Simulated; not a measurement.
System: rocksalt CaO, space group Fm-3m (No. 225), 2 atoms in the primitive cell, in a cell relaxed beforehand; cubic a = 4.708 Å. Here the cell is stretched along z by ±0.5 %, with x and y held, and the atoms are carried along without relaxing. Method: LDA, built-in PAW set, no spin polarisation, no spin-orbit coupling, 8×8×8 k mesh, 420 eV cutoff, fixed occupations.

Unstrained, the conduction levels that are followed lie 3.45 eV (X) and 5.09 eV (Γ) above the valence top at Γ.

Question: How will the band edges respond?

Answer: For each 1 % of strain: +30 meV at X [001], −4 meV at X [100]/[010] and −87 meV at Γ. For the X valleys E[001] − E[100] = Ξu (εzz − εxx), and the splitting is +34 meV for 1 %, so Ξu = 3.4 eV. The threefold valence top splits at 31 meV for each 1 % of strain; under tension the single level lies below the pair. With E(single) − E(pair) = 3b (εzz − εxx), b = −1.05 eV.

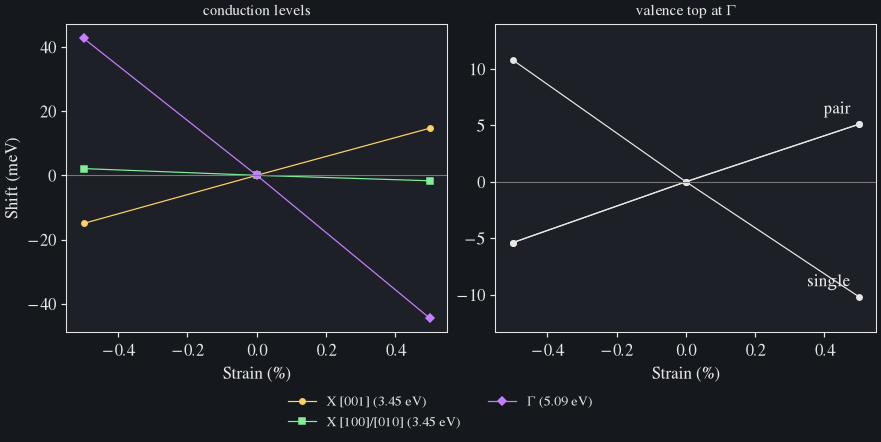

Shifts of the lowest conduction level at the points named, against the centre of the valence top at Γ (unstrained energies in the legend), and the splitting of that top about its centre. Directions are on the cubic axes.

The PAW data sets were made with another functional. LDA, GGA and most meta-GGA functionals understate gaps. Spin-orbit coupling, left out here, splits this threefold top even without strain.

Time and hardware: 3 timed runs behind this (inputs of 2 atoms) needed 1.1 to 1.8 s of wall time each, on one thread of Arm Neoverse V1. Launch command: `dft run input.yaml --threads 1 --pin off --max-ram 3072MiB --backend cpu --events-out ev --progress --plain --runs-dir out`. The hosts were shared, and the program was a development build.
